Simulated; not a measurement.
# Run report: HfS, field-gradient calculation

The run: field-gradient calculation of HfS (2 atoms in the cell). Method and program: DFT LDA, scalar-relativistic, plane waves, PAW, no spin polarisation.

The structure derives from a Materials Project entry. It belongs to a series of runs on one base structure; here: field gradients and polarisation.

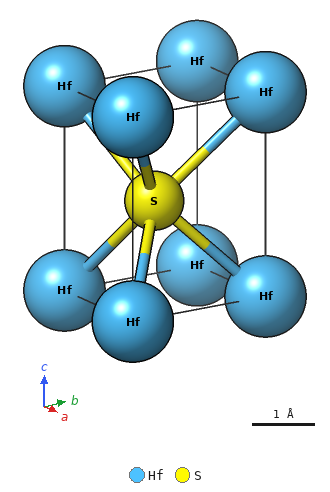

**Figure 1.** The input geometry (ball-and-stick view of the cell of the calculation, seen slightly off an axis). Near neighbours in the crystal (not all of them lie inside the picture): Hf has 6 S at 2.56 Å; S has 6 Hf at 2.56 Å.

### Input file
```yaml
crystal:
  lattice:
    - [3.3357621559, 0.0, 0.0]
    - [-1.6678810779, 2.888854768, 0.0]
    - [0.0, 0.0, 3.3772987972]
  atoms:
    - { symbol: Hf, position: [0.0, 0.0, 0.0] }
    - { symbol: S, position: [0.6666666667, 0.3333333333, 0.5] }
basis:
  ecutwfc: 420
kpoints:
  mp_grid: { grid: [12, 12, 12] }
hamiltonian:
  xc: lda
scf:
  occupations: { method: fermi_dirac, width: 0.15 }
output:
  forces: true
  stress: true
  eigenvalues: true
  efg: {}
checkpoint:
  read: start.run
  write: ck
  compress: false
  write_wavefunctions: false
  write_every: 100000
```

Machine: 1 thread of AMD EPYC (Zen 5), 64 GiB of memory available, shared host.

Command:
```bash
dft run input.yaml --threads 1 --pin off --max-ram 3072MiB --backend cpu --events-out ev --progress --plain --runs-dir out
```

### What the program printed
```
Hf: output.efg is read without spin–orbit coupling, which moves field gradients at and beside such atoms by some per cent and up to a factor of two; PAW files take it under magnetization.noncollinear and magnetization.spin_orbit
Engine: dft, x86_64-unknown-linux-gnu
Pseudopotentials: kind: paw
Pseudopotential: Hf, paw, valence charge 26, recommended cutoff 420 eV (normal), Hf.paw
Pseudopotential: S, paw, valence charge 6, recommended cutoff 420 eV (normal), S.paw
Functional definition: SPW92
  exchange = slater_x
  correlation = pw_c
Crystal: 2 atoms, lattice volume = 32.545 Å³
Basis set: ecut = 420 eV, 635 PW (Γ)
Bands: 20, of which v1, the nominal top of the filled ones, is band 16 counted from 1 (15 counted from 0)
Symmetry: 12 space group operations
Space group: P-6m2 (ITA 187), of the structure as read, at distance tolerance 3.2e-5 Å
k-points: 133 of 1728 (time reversal used)
Non-local potential: Hf, projectors of the file, l = 0: 3, l = 1: 2, l = 2: 2, l = 3: 3
Non-local potential: S, projectors of the file, l = 0: 2, l = 1: 2, l = 2: 2
PAW form: soft (Blöchl's): semilocal exchange-correlation on the pseudo side does not see the compensation charge
PAW frozen core: Hf, regenerated for the run's functional, and the local potential with it (the file was generated under x = pbe(κ = 0.804, μ = 0.2195149727645171), c = pbe(β = 0.06672455060314922))
PAW frozen core: S, regenerated for the run's functional, and the local potential with it (the file was generated under x = pbe(κ = 0.804, μ = 0.2195149727645171), c = pbe(β = 0.06672455060314922))
PAW one-centre angular grid: Hf, 590 points (default); XC on 64 Gauss nodes
PAW one-centre angular grid: S, 110 points (default); XC on 64 Gauss nodes
Initial density: read from a saved state, or passed on in memory by an earlier SCF of this step, an earlier step, the calling program or the single point that the run made first
Initial wavefunctions: pseudopotential atomic-orbital guess
Functional: x = slater, c = lda
iter 1 solved again at ethr=1.53e-8 eV; its pass at ethr=3.10e-3 eV (dr2=4.90e-6 eV) is discarded
SCF iter   1: F=—  HF=-16349.818672 eV  |F-HF|=—  |Δ(HF+E_count)|=         —  Δρ=2.74e-7  dr2=2.03e-11  ethr=1.53e-8  ⟨swp⟩=3.3  Hψ=19926  notcnv=0
eigensolver tolerance schedule: the retry pair's looser diagonalisation over-reported the residual by 241072.83 of it (diagonalisation noise at an unbounded share of the residual, at the tolerance the schedule requests for it); recorded, not acted on — ethr = c·dr2/N_el stays at c = 1.0e-1
preconditioner: auto → none  [metal: Δε(μ)=0.073 eV  Ē_g=17.354 eV  σ=0.150 eV  W_gap=0.12  n_scr=8 (ndim 8)  ℏωp=35.7 eV  f_vac=0.000  D(μ)=0.24/eV (n_scr^D=0)]
SCF iter   2: F=-16349.818672 eV  HF=-16349.818672 eV  |F-HF|=2.18e-11  |Δ(HF+E_count)|=   2.21e-9  Δρ=2.24e-7  dr2=2.05e-11  ethr=1.00e-12  ⟨swp⟩=5.7  Hψ=10956  notcnv=0
SCF 1 converged in 2 iterations: F = -16349.818672 eV  dr2 = 2.05e-11
  greatest PAW one-centre occupation: 0.998 electrons in one spin orbital (limit 2), on the Hf atom at site 0 (counted from 0), in its partial waves of l = 3
SCF converged after 2 iterations
Free energy (F): -16349.818672 eV
Harris-Foulkes:  -16349.818672 eV  (|F-HF|=2.18e-11)
Internal energy: -16349.797667 eV  (E = F + TS)
E sigma→0 (E₀):  -16349.808169 eV
Entropy (-TS):   -0.021005 eV (-10.502 meV/atom)
Fermi energy:    19.153646 eV
--- Per-component energies (eV) ---
  E_band       = 62.237455
  E_kinetic    = 538.296096
  E_local      = -5567.334052  (includes V_loc(G=0)·N_el)
  E_nonlocal   = -1203.839729
  E_hartree    = 2621.785615
  E_xc         = -396.949415
  E_vxc        = -358.575087  (∫ρ·V_xc dr)
  E_paw        = -7254.356969  (= ΣΔE_a)
  E_vpaw       = 1410.119071  (= ΣTr[D̂ρ^β])
  E_aug_tail   = 0.000000  (compensation charges beyond the density's cutoff)
  E_ewald      = -5090.009653
  E_core_change = 2.610440  (= ΣΔE_core)
  E_smearing   = -0.021005  (= −TS)
  E_closure    = 0.000000  (closes the sum)
  Σ components = -16349.818672   (vs F -16349.818672, Δ=0.00e0)
--- Forces (eV/Å), atoms counted from 1 ---
  atom   1  Hf     0.00000000     0.00000000     0.00000000
  atom   2  S     -0.00000000     0.00000000     0.00000000
  max |Σ_I F_I| component: 2.50e-16 eV/Å
--- Stress (GPa, compression-positive) ---
        0.003226      -0.000000       0.000000
        0.000000       0.003226       0.000000
        0.000000       0.000000       0.002596
  P = ⅓ Tr σ = 0.0030 GPa (0.030 kbar)
--- PAW observables at the nuclei: V_zz in 10²¹ V/m², potentials from the cell's mean, atoms counted from 1 ---
  atom   1  Hf V_zz =    +5.147137   η = 0.0000   by run symmetry: allowed
            electrostatic potential = -14183.233037 V   contact ρ = none
  atom   2  S  V_zz =    +1.267570   η = 0.0000   by run symmetry: allowed
            electrostatic potential = -1643.492454 V   contact ρ = none
--- Band table (eV; the first three rows and the last of 133) ---
  k-point 0: bands = ["-43.1896", "-11.9774", "-11.7043", "-11.7043", "2.7375", "6.7918", "6.7935", "6.7935", "6.7947", "6.7947", "6.8313", "6.8814", "15.1682", "15.1682", "15.5235", "15.9376", "21.1021", "21.8423", "21.8423", "22.3384"]
  k-point 1: bands = ["-43.1889", "-12.0015", "-11.7024", "-11.7024", "2.8323", "6.7897", "6.7916", "6.7916", "6.7969", "6.7969", "6.8312", "6.8814", "14.5708", "15.2062", "15.2062", "16.7989", "21.0493", "21.0493", "21.3144", "23.0477"]
  k-point 2: bands = ["-43.1870", "-12.0667", "-11.6972", "-11.6972", "3.1024", "6.7845", "6.7879", "6.7879", "6.8017", "6.8017", "6.8306", "6.8814", "13.3852", "15.3092", "15.3092", "17.8064", "20.1912", "20.1912", "21.8485", "23.3810"]
  k-point 132: bands = ["-43.1549", "-12.1814", "-11.9919", "-11.9481", "4.6759", "6.7985", "6.7996", "6.8064", "6.8069", "6.8315", "6.8641", "6.9009", "11.7094", "12.6002", "14.1577", "18.9350", "21.8313", "23.3394", "23.6296", "25.1868"]
```

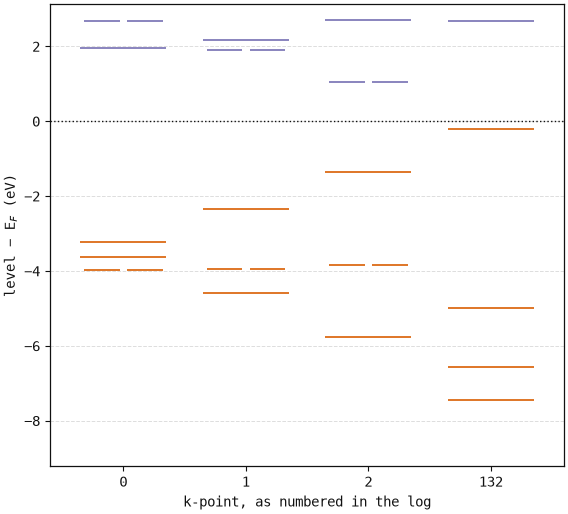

**Figure 2.** Kohn–Sham levels near the Fermi level (dotted) at the few k-points that the log prints; levels within 0.02 eV of each other stand side by side. The system is metallic on the full mesh.

### Results in brief

- outcome: converged
- space group (tolerance 0.01 Å): P-6m2 (187)
- electrons treated: 32
- free energy: −16349.8187 eV
- Fermi energy: 19.154 eV
- gap on the k-point mesh: none (metallic)
- pressure: 0.00 GPa
- field gradient V_zz (10²¹ V/m²): Hf 5.15, S 1.27
- largest force (length of the vector): under 0.001 eV/Å
- wall time: 2.2 s
- peak memory: 0.5 GiB

Results for this metal are sensitive to the k-point mesh. Warnings of the run: the field gradients leave out spin–orbit coupling. Spin–orbit coupling is left out, which matters for Hf.
